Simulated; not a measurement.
# Te on the P site in AgP₂: how the atoms around it move

Te on the P site in AgP₂, a crystal with space group P2₁/c: charge state −1, in a supercell of 48 atoms. The atoms were relaxed with PBEsol.

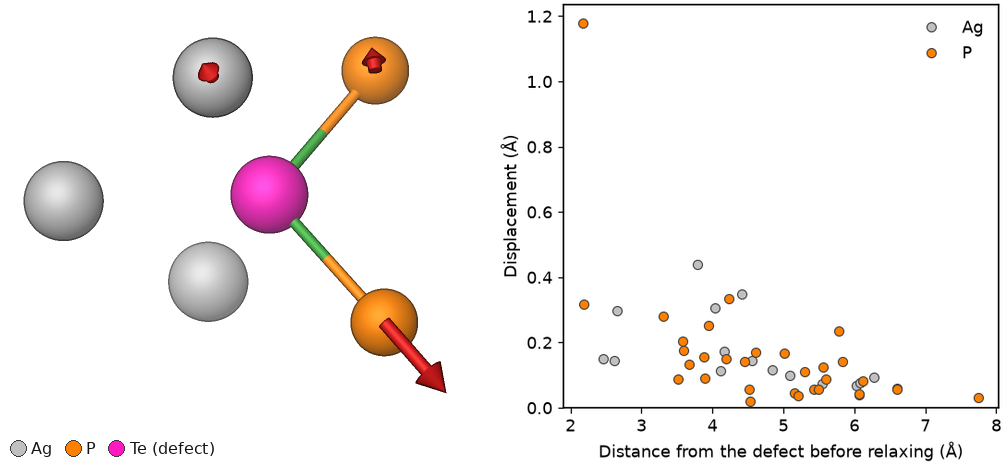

Left: the surroundings of the defect before relaxing, with arrows that show the displacements. Right: how far each other atom moves.

The nearest neighbours of the Te atom are two P. Their distance from it grows from 2.18 to 2.88 Å on average. They don't all do so alike: afterwards they lie between 2.48 and 3.27 Å away. Three Ag and one P from farther out come as near as that, 2.69–3.36 Å away. Te itself leaves the site's centre by 0.12 Å. The largest displacement of another atom is 1.18 Å; beyond 4.6 Å, half the shortest distance between a defect and its periodic image, no atom moves by more than 0.24 Å.

The run (relaxation of atoms, PBEsol, Ag16TeP31, 48 atoms, charge -1, k-mesh 1×1×1, cutoff 420 eV) took 3.1 min on 4 threads of Arm Neoverse V2, shared host.
